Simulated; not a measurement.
# Cs₂AgBiBr₆: the dielectric function

Cs₂AgBiBr₆ in the cubic space group Fm3̄m, with a = 11.188 Å. The program computed the response with PBEsol, from independent transitions between the bands, on a mesh of 4 × 4 × 4 k-points with the bands interpolated in between, with Gaussian lines of 0.17 eV full width.

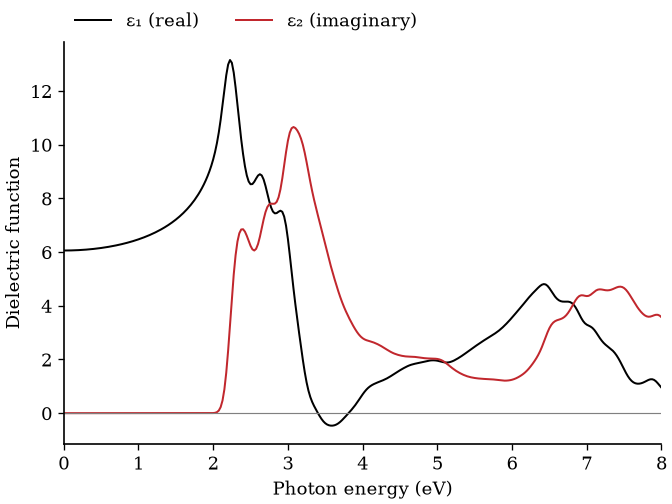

**What refractive index does the plot give for light well below the gap?** √6.06 = 2.46.

**At which photon energy is ε₂ largest?** At 3.1 eV.

The attraction between electron and hole is left out; it would move strength to lower energies. Local fields are left out too. The smallest gap of all, 1.10 eV, is indirect; the weak absorption that sets in there needs phonons and is missing here. PBEsol as a rule gives too small a gap, while the missing spin–orbit coupling, sizeable for Bi, as a rule widens it.

Measured cost: 56 s on 4 threads of Arm Neoverse V2, shared host (SCF, optical response and bands, PBEsol, Cs2AgBiBr6, 10 atoms, k-mesh 4×4×4, cutoff 420 eV, dense mesh 4×4×4).
